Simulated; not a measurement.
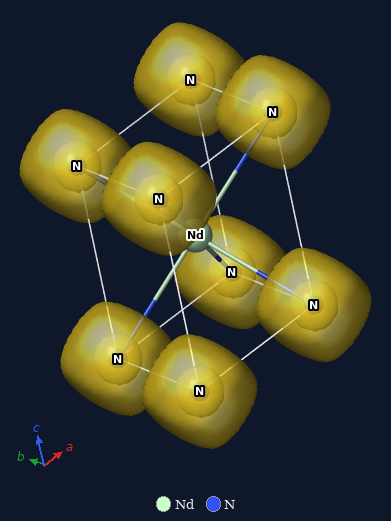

Figure. NdN. Isosurface of the electron localisation function at 0.7 (yellow), seen slightly off an axis. Core shells and regions of very low density are left out. Sticks mark near contacts.

Space group Fm-3m; the SCF solution may not be the lowest one; no Hubbard U on the f states.

The calculation used an electronic-structure code Kohn-Sham DFT of a periodic cell, r2SCAN, spin-orbit coupling, built-in PAW.

```
Nd N
1.0
     0.00000    2.56600    2.56600
     2.56600    0.00000    2.56600
     2.56600    2.56600    0.00000
Nd N
1 1
Direct
  0.50000 0.50000 0.50000
  0.00000 0.00000 0.00000
```

Question: Where are the electrons localised?

Answer: The surface consists of one region wrapped around N (its valence shell), counted in one cell of 2 atoms. Any copies at cell faces, edges or corners count once. Along the contacts the grid gives the following. Nd–N (2.57 Å): the ELF peaks at about 0.80 in the valence shell of N, 0.7 Å from its nucleus, and drops to about 0.15 between the two atoms; no localised pair shows between them.

Run time: the r2SCAN band structure with spin-orbit coupling behind this (2 atoms in its input) took 62 s of wall time on 2 threads of Arm Neoverse V1, with a peak memory of 0.59 GiB. The host was shared with other jobs. The program was a development build.
